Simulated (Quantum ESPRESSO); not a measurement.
# Angle-resolved view of monolayer SnO, part 5 of 6

Wanted: the bands by layer, the work function or ionisation potential, and valence spectra of monolayer SnO.

Quantum ESPRESSO 7.5; DFT, PBEsol, plane waves, ultrasoft GBRV pseudopotentials, scalar-relativistic (the session's first sound run).

So far, gap on the k-mesh (eV): step 2 (relaxing the atoms) 2.54; step 3 (self-consistent run) 2.58.

### Step 7. With spin–orbit coupling: self-consistent run

This step: DFT, PBEsol, plane waves, norm-conserving PseudoDojo pseudopotentials, with spin-orbit coupling (Quantum ESPRESSO 7.5).

Spin–orbit coupling splits and shifts levels of heavy atoms, so the bands are solved again with spinors.

scf.in reads:

```
&control
  calculation = 'scf'
  prefix = 'pes'
  outdir = './tmp'
  pseudo_dir = './pp'
  tprnfor = .true.
/
&system
  ibrav = 0
  nat = 4
  ntyp = 2
  ecutwfc = 84.0
  ecutrho = 336.0
  occupations = 'smearing'
  nbnd = 56
  smearing = 'fd'
  degauss = 0.00147
  noncolin = .true.
  lspinorb = .true.
/
&electrons
  conv_thr = 2.4e-08
  mixing_beta = 0.3
  electron_maxstep = 120
  mixing_mode = 'local-TF'
/
ATOMIC_SPECIES
Sn 118.7100 Sn.upf
O 15.9990 O.upf
CELL_PARAMETERS angstrom
 3.798631380 -0.000000000 0.000000000
 0.507971980 3.764512080 0.000000000
 0.000000000 0.000000000 17.735521240
ATOMIC_POSITIONS crystal
Sn 0.014752290 0.014752470 0.567133530
O 1.014858450 0.514603790 0.500915560
O 0.514603860 1.014858450 0.500915540
Sn 0.514785400 0.514785300 0.434797320
K_POINTS automatic
8 8 1 0 0 0
```

Launch:

```bash
> OMP_NUM_THREADS=1 mpirun -n 4 pw.x -nk 4 -in scf.in > scf.out
```

The log of the run:

```text
[banner, memory and clock lines left out]
Program PWSCF v.7.5 starts

          URL

     G-vector sticks info

     bravais-lattice index     =            0
     lattice parameter (alat)  =       7.1784  a.u.
     unit-cell volume          =    1711.4980 (a.u.)^3
     number of atoms/cell      =            4
     number of atomic types    =            2
     number of electrons       =        40.00
     number of Kohn-Sham states=           56
     kinetic-energy cutoff     =      84.0000  Ry
     charge density cutoff     =     336.0000  Ry
     scf convergence threshold =      2.4E-08
     mixing beta               =       0.3000
     number of iterations used =            8  local-TF  mixing
     Exchange-correlation= PBESOL
                           (   1   4  10   8   0   0   0)
     Non magnetic calculation with spin-orbit

     celldm(1)=   7.178373  celldm(2)=   0.000000  celldm(3)=   0.000000
     celldm(4)=   0.000000  celldm(5)=   0.000000  celldm(6)=   0.000000

     crystal axes: (cart. coord. in units of alat)
               a(1) = (   1.000000  -0.000000   0.000000 )
               a(2) = (   0.133725   0.991018   0.000000 )
               a(3) = (   0.000000   0.000000   4.668924 )

     reciprocal axes: (cart. coord. in units 2 pi/alat)
               b(1) = (  1.000000 -0.134937  0.000000 )
               b(2) = (  0.000000  1.009063 -0.000000 )
               b(3) = ( -0.000000  0.000000  0.214182 )

     PseudoPot. # 1 for Sn read from file:
     ./pp/Sn.upf
     Pseudo is Norm-conserving + core correction, Zval = 14.0
     Generated using ONCVPSP code by D. R. Hamann
     Using radial grid of 1648 points, 10 beta functions with:
                l(1) =   0
                l(2) =   0
                l(3) =   1
                l(4) =   1
                l(5) =   1
                l(6) =   1
                l(7) =   2
                l(8) =   2
                l(9) =   2
               l(10) =   2

     PseudoPot. # 2 for O  read from file:
     ./pp/O.upf
     Pseudo is Norm-conserving + core correction, Zval =  6.0
     Generated using ONCVPSP code by D. R. Hamann
     Using radial grid of  936 points,  8 beta functions with:
                l(1) =   0
                l(2) =   0
                l(3) =   1
                l(4) =   1
                l(5) =   1
                l(6) =   1
                l(7) =   2
                l(8) =   2

     atomic species   valence    mass     pseudopotential
     Sn               14.00   118.71000     Sn( 1.00)
     O                 6.00    15.99900     O ( 1.00)

     No symmetry found

   Cartesian axes

     site n.     atom                  positions (alat units)
         1        Sn     tau(   1) = (   0.0167251   0.0146200   2.6479034  )
         2        O      tau(   2) = (   1.0836738   0.5099816   2.3387367  )
         3        O      tau(   3) = (   0.6503158   1.0057430   2.3387366  )
         4        Sn     tau(   4) = (   0.5836251   0.5101615   2.0300356  )

     number of k points=    34  Fermi-Dirac smearing, width (Ry)=  0.0015
                       cart. coord. in units 2pi/alat
        k(    1) = (   0.0000000   0.0000000   0.0000000), wk =   0.0156250
        k(    2) = (   0.0000000   0.1261329   0.0000000), wk =   0.0312500
        k(    3) = (   0.0000000   0.2522659   0.0000000), wk =   0.0312500
        k(    4) = (   0.0000000   0.3783988   0.0000000), wk =   0.0312500
        k(    5) = (   0.0000000  -0.5045317   0.0000000), wk =   0.0156250
        k(    6) = (   0.1250000  -0.0168671   0.0000000), wk =   0.0312500
        k(    7) = (   0.1250000   0.1092658   0.0000000), wk =   0.0312500
        k(    8) = (   0.1250000   0.2353987   0.0000000), wk =   0.0312500
        k(    9) = (   0.1250000   0.3615317   0.0000000), wk =   0.0312500
        k(   10) = (   0.1250000  -0.5213988   0.0000000), wk =   0.0312500
        k(   11) = (   0.1250000  -0.3952659   0.0000000), wk =   0.0312500
        k(   12) = (   0.1250000  -0.2691330   0.0000000), wk =   0.0312500
        k(   13) = (   0.1250000  -0.1430001   0.0000000), wk =   0.0312500
        k(   14) = (   0.2500000  -0.0337343   0.0000000), wk =   0.0312500
        k(   15) = (   0.2500000   0.0923987   0.0000000), wk =   0.0312500
        k(   16) = (   0.2500000   0.2185316   0.0000000), wk =   0.0312500
[...]
k(   27) = (   0.3750000  -0.4290002   0.0000000), wk =   0.0312500
        k(   28) = (   0.3750000  -0.3028672   0.0000000), wk =   0.0312500
        k(   29) = (   0.3750000  -0.1767343   0.0000000), wk =   0.0312500
        k(   30) = (  -0.5000000   0.0674685   0.0000000), wk =   0.0156250
        k(   31) = (  -0.5000000   0.1936014   0.0000000), wk =   0.0312500
        k(   32) = (  -0.5000000   0.3197344   0.0000000), wk =   0.0312500
        k(   33) = (  -0.5000000   0.4458673   0.0000000), wk =   0.0312500
        k(   34) = (  -0.5000000  -0.4370632   0.0000000), wk =   0.0156250

     Dense  grid:   177987 G-vectors     FFT dimensions: (  45,  45, 200)

     Initial potential from superposition of free atoms

     starting charge      39.9971, renormalised to      40.0000

     negative rho (up, down):  7.114E-06 0.000E+00
     Starting wfcs are   52 randomized atomic wfcs +    4 random wfcs

     per-process dynamical memory:   587.1 Mb

     Self-consistent Calculation

     iteration #  1     ecut=    84.00 Ry     beta= 0.30
     Davidson diagonalization with overlap
     ethr =  1.00E-02,  avg # of iterations =  7.9

     total energy              =    -380.37970597 Ry
     estimated scf accuracy    <       1.15589733 Ry

     iteration #  2     ecut=    84.00 Ry     beta= 0.30
     Davidson diagonalization with overlap
     ethr =  2.89E-03,  avg # of iterations =  1.0

     total energy              =    -380.24972622 Ry
     estimated scf accuracy    <       0.43572722 Ry

     iteration #  3     ecut=    84.00 Ry     beta= 0.30
     Davidson diagonalization with overlap
     ethr =  1.09E-03,  avg # of iterations =  2.0

     total energy              =    -380.31518051 Ry
     estimated scf accuracy    <       0.02379689 Ry

     iteration #  4     ecut=    84.00 Ry     beta= 0.30
     Davidson diagonalization with overlap
     ethr =  5.95E-05,  avg # of iterations =  6.6

     total energy              =    -380.31469250 Ry
     estimated scf accuracy    <       0.01661148 Ry

     iteration #  5     ecut=    84.00 Ry     beta= 0.30
     Davidson diagonalization with overlap
     ethr =  4.15E-05,  avg # of iterations =  1.3

     total energy              =    -380.31351206 Ry
[...]
iteration #  9     ecut=    84.00 Ry     beta= 0.30
     Davidson diagonalization with overlap
     ethr =  7.54E-07,  avg # of iterations =  1.9

     negative rho (up, down):  5.186E-04 0.000E+00

     total energy              =    -380.31386444 Ry
     estimated scf accuracy    <       0.00034523 Ry

     iteration # 10     ecut=    84.00 Ry     beta= 0.30
     Davidson diagonalization with overlap
     ethr =  7.54E-07,  avg # of iterations =  6.4

     negative rho (up, down):  3.542E-04 0.000E+00

     total energy              =    -380.31393332 Ry
     estimated scf accuracy    <       0.00008910 Ry

     iteration # 11     ecut=    84.00 Ry     beta= 0.30
     Davidson diagonalization with overlap
     ethr =  2.23E-07,  avg # of iterations =  1.3

     negative rho (up, down):  1.145E-04 0.000E+00

     total energy              =    -380.31396443 Ry
     estimated scf accuracy    <       0.00002492 Ry

     iteration # 12     ecut=    84.00 Ry     beta= 0.30
     Davidson diagonalization with overlap
     ethr =  6.23E-08,  avg # of iterations =  6.6

     negative rho (up, down):  5.120E-05 0.000E+00

     total energy              =    -380.31396869 Ry
     estimated scf accuracy    <       0.00000111 Ry

     iteration # 13     ecut=    84.00 Ry     beta= 0.30
     Davidson diagonalization with overlap
     ethr =  2.79E-09,  avg # of iterations =  3.3

     negative rho (up, down):  9.317E-06 0.000E+00

     total energy              =    -380.31397084 Ry
     estimated scf accuracy    <       0.00000026 Ry

     iteration # 14     ecut=    84.00 Ry     beta= 0.30
     Davidson diagonalization with overlap
     ethr =  6.44E-10,  avg # of iterations =  5.7

     negative rho (up, down):  5.443E-06 0.000E+00

     total energy              =    -380.31397076 Ry
     estimated scf accuracy    <       0.00000026 Ry

     iteration # 15     ecut=    84.00 Ry     beta= 0.30
     Davidson diagonalization with overlap
     ethr =  6.44E-10,  avg # of iterations =  2.0

     End of self-consistent calculation

          k = 0.0000 0.0000 0.0000 ( 22319 PWs)   bands (ev):

   -22.3954 -22.3954 -22.2598 -22.2598 -22.2124 -22.2124 -22.1802 -22.1802
   -21.4159 -21.4159 -21.2398 -21.2398 -21.2170 -21.2170 -21.1656 -21.1656
   -21.1574 -21.1574 -21.1253 -21.1253 -20.2491 -20.2491 -17.4449 -17.4449
    -8.5614  -8.5614  -6.4432  -6.4432  -6.1507  -6.1507  -5.2644  -5.2644
    -4.0730  -4.0730  -3.5712  -3.5712  -2.2157  -2.2157  -1.5675  -1.5675
     1.4114   1.4114   1.6623   1.6623   3.7463   3.7463   3.7799   3.7799
     4.0285   4.0285   4.6197   4.6197   5.0429   5.0429   5.6973   5.6973

          k = 0.0000 0.1261 0.0000 ( 22285 PWs)   bands (ev):

   -22.3955 -22.3941 -22.2587 -22.2572 -22.2153 -22.2119 -22.1899 -22.1861
   -21.4249 -21.4243 -21.2388 -21.2373 -21.2250 -21.2217 -21.1928 -21.1901
   -21.1522 -21.1494 -21.1356 -21.1313 -20.1001 -20.0997 -17.5288 -17.5287
    -8.5203  -8.5203  -6.3588  -6.3587  -6.1377  -6.1376  -5.5365  -5.5364
    -4.0022  -4.0021  -3.7085  -3.7085  -2.3901  -2.3899  -1.5437  -1.5434
     1.7858   1.7862   1.9875   1.9886   3.2995   3.3014   3.9823   3.9832
     4.1704   4.1710   4.5183   4.5189   4.9919   4.9940   5.2964   5.2974

          k = 0.0000 0.2523 0.0000 ( 22265 PWs)   bands (ev):

   -22.3899 -22.3877 -22.2629 -22.2608 -22.2214 -22.2177 -22.2072 -22.2028
   -21.4322 -21.4313 -21.2810 -21.2795 -21.2267 -21.2255 -21.2057 -21.2026
[...]
k = 0.0000 0.3784 0.0000 ( 22261 PWs)   bands (ev):

[...]
k = 0.0000-0.5045 0.0000 ( 22238 PWs)   bands (ev):

[...]
k = 0.1250-0.0169 0.0000 ( 22285 PWs)   bands (ev):

[...]
k = 0.1250 0.1093 0.0000 ( 22254 PWs)   bands (ev):

[...]
k = 0.1250 0.2354 0.0000 ( 22264 PWs)   bands (ev):

[...]
k = 0.1250 0.3615 0.0000 ( 22248 PWs)   bands (ev):

[...]
k = 0.1250-0.5214 0.0000 ( 22242 PWs)   bands (ev):

[...]
k = 0.1250-0.3953 0.0000 ( 22252 PWs)   bands (ev):

[...]
k = 0.1250-0.2691 0.0000 ( 22282 PWs)   bands (ev):

[...]
k = 0.1250-0.1430 0.0000 ( 22294 PWs)   bands (ev):

[...]
k = 0.2500-0.0337 0.0000 ( 22265 PWs)   bands (ev):

[...]
k = 0.2500 0.0924 0.0000 ( 22264 PWs)   bands (ev):

[...]
k = 0.2500 0.2185 0.0000 ( 22252 PWs)   bands (ev):

[...]
k = 0.2500 0.3447 0.0000 ( 22243 PWs)   bands (ev):

[...]
k = 0.2500-0.5383 0.0000 ( 22205 PWs)   bands (ev):

[...]
k = 0.2500-0.4121 0.0000 ( 22223 PWs)   bands (ev):

[...]
k = 0.2500-0.2860 0.0000 ( 22266 PWs)   bands (ev):

[...]
k = 0.2500-0.1599 0.0000 ( 22282 PWs)   bands (ev):

[...]
k = 0.3750-0.0506 0.0000 ( 22261 PWs)   bands (ev):

[...]
k = 0.3750 0.0755 0.0000 ( 22248 PWs)   bands (ev):

[...]
k = 0.3750 0.2017 0.0000 ( 22243 PWs)   bands (ev):

[...]
k = 0.3750 0.3278 0.0000 ( 22220 PWs)   bands (ev):

[...]
k = 0.3750-0.5551 0.0000 ( 22194 PWs)   bands (ev):

[...]
k = 0.3750-0.4290 0.0000 ( 22202 PWs)   bands (ev):

[...]
k = 0.3750-0.3029 0.0000 ( 22223 PWs)   bands (ev):

[...]
k = 0.3750-0.1767 0.0000 ( 22252 PWs)   bands (ev):

[...]
k =-0.5000 0.0675 0.0000 ( 22238 PWs)   bands (ev):

[...]
k =-0.5000 0.1936 0.0000 ( 22242 PWs)   bands (ev):

[...]
k =-0.5000 0.3197 0.0000 ( 22205 PWs)   bands (ev):

[...]
k =-0.5000 0.4459 0.0000 ( 22194 PWs)   bands (ev):

[...]
5.4023   5.4072   5.4930   5.4964   5.8807   5.8858   5.9235   5.9279

          k =-0.5000-0.4371 0.0000 ( 22186 PWs)   bands (ev):

   -22.3841 -22.3841 -22.3595 -22.3595 -22.2215 -22.2215 -22.1834 -22.1834
   -21.4257 -21.4257 -21.3857 -21.3857 -21.2039 -21.2039 -21.1778 -21.1778
   -21.1233 -21.1233 -21.1056 -21.1056 -18.6170 -18.6170 -18.1782 -18.1782
    -9.6508  -9.6508  -8.7702  -8.7702  -5.7882  -5.7882  -5.1436  -5.1436
    -3.0444  -3.0444  -2.5311  -2.5311  -1.8863  -1.8863  -1.7919  -1.7919
     1.4622   1.4622   1.6648   1.6648   3.5556   3.5556   3.9672   3.9672
     4.9055   4.9055   5.1973   5.1973   5.8724   5.8724   6.0993   6.0993

     the Fermi energy is    -0.4132 ev

!    total energy              =    -380.31397085 Ry
     estimated scf accuracy    <       0.00000002 Ry
     smearing contrib. (-TS)   =       0.00000000 Ry
     internal energy E=F+TS    =    -380.31397085 Ry

     The total energy is F=E-TS. E is the sum of the following terms:
     one-electron contribution =   -1491.30195095 Ry
     hartree contribution      =     758.47772823 Ry
     xc contribution           =    -103.67023915 Ry
     ewald contribution        =     456.18049103 Ry

     convergence has been achieved in  15 iterations

     Forces acting on atoms (cartesian axes, Ry/au):

     atom    1 type  1   force =    -0.00006612   -0.00005806    0.00236096
     atom    2 type  2   force =    -0.00026785    0.00034970    0.00043831
     atom    3 type  2   force =     0.00031066   -0.00031228    0.00043868
     atom    4 type  1   force =     0.00002330    0.00002064   -0.00323795

     Total force =     0.004104     Total SCF correction =     0.000624
     SCF correction compared to forces is large: reduce conv_thr to get better values

     XML data file, charge density, pseudopotentials, collected wavefunctions

                                        0.00s GPU  (     681 calls)
```

Elapsed: 9.4 min, on 4 MPI ranks of Arm Neoverse V2, shared host.

Numbers from this step:

* free energy: -5174.4352 eV
* Fermi energy: -0.4132 eV
* gap on the k-mesh: 2.562 eV

### Step 8. With spin–orbit coupling: planar potential

pp.x writes the bare plus Hartree potential and average.x takes its planar mean, whose flat part in the vacuum is the vacuum level.

pp.in reads:

```
&inputpp
  prefix = 'pes'
  outdir = './tmp'
  filplot = 'v.dat'
  plot_num = 11
/
```

average.in reads:

```
1
v.dat
1.0
400
3
3.779
```

Launch:

```bash
> OMP_NUM_THREADS=1 pp.x -in pp.in > pp.out
> OMP_NUM_THREADS=1 average.x < average.in > average.out
```

The log of the run:

```text
[banner, memory and clock lines left out]
Program POST-PROC v.7.5 starts

          URL

     ./tmp/pes.save/

     IMPORTANT: XC functional enforced from input :
     Exchange-correlation= PBESOL
                           (   1   4  10   8   0   0   0)
     Any further DFT definition will be discarded
     Please, verify this is what you really want

     G-vector sticks info

     Calling punch_plot, plot_num =  11
     Writing data to file  v.dat
     Message from routine chdens:
     namelist plot not found or invalid, exiting
```

Run time: 1.6 s. Hardware: 1 MPI rank.

This step gave:

* ionisation potential, upper face: 5.375 eV
* upper vacuum level less the lowest empty level (Kohn–Sham affinity): 2.893 eV
* ionisation potential, lower face: 5.375 eV

From the valence-band maximum. Table of planar mean, electrostatic potential by z:

```tsv
z (Å)	planar mean, electrostatic potential (eV)
0	5.38
1	5.38
2	5.38
3	5.38
4	5.38
5	5.34
6	4.85
7	-0.952
8	-7.31
9	-7.46
10	-8.88
11	1.72
12	5.08
13	5.35
14	5.37
15	5.37
16	5.37
17	5.37
```

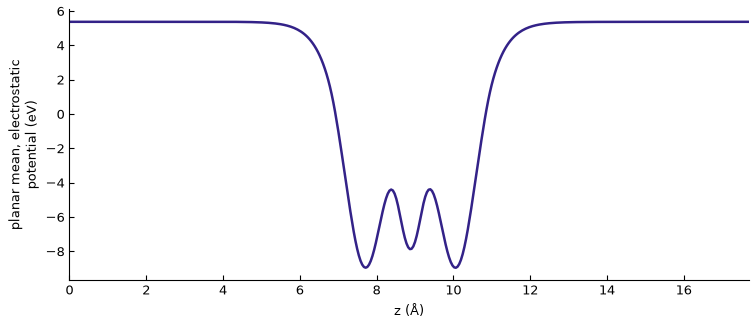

Planar mean, electrostatic potential, plotted against z.

(Part 5 of 6 ends here.)

[Logs are printed without paths, hosts, clocks, repeated set-up lines and the standing remarks that a program may print on its own settings, such as how far it seeks lower states.]

[Hosts, paths, dates, database ids (printed as entryN), source tags and the programs' standing remarks are cut or masked in the printed files.]

[Maps of the electrostatic potential energy from the unnamed code leave out the sawtooth potential of an applied field or a dipole correction, so their vacuum need not be flat; work functions include it.]
